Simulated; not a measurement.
# Ti on the In site in In₂O₃: how the atoms around it move

Ti on the In site in In₂O₃, a crystal with space group R3̄c: charge state +1, in a supercell of 80 atoms. The atoms were relaxed with r²SCAN.

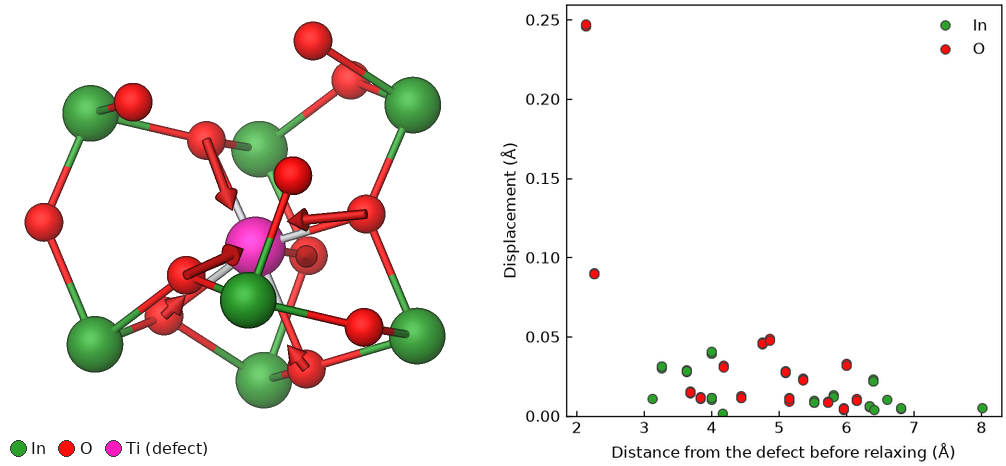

Left: the surroundings of the defect before relaxing, with arrows 6 times as long as the displacements. Right: how far each other atom moves.

The nearest neighbours of the Ti atom are six O. Their distance from it shrinks from 2.19 to 2.03 Å on average. The largest displacement of another atom is 0.25 Å; beyond 5.5 Å, half the shortest distance between a defect and its periodic image, no atom moves by more than 0.04 Å.

Cost of the run (relaxation of atoms, r2SCAN, TiIn31O48, 80 atoms, charge +1, k-mesh 1×1×1, cutoff 500 eV): 4 min of wall time on 4 threads of Arm Neoverse V2, shared host.
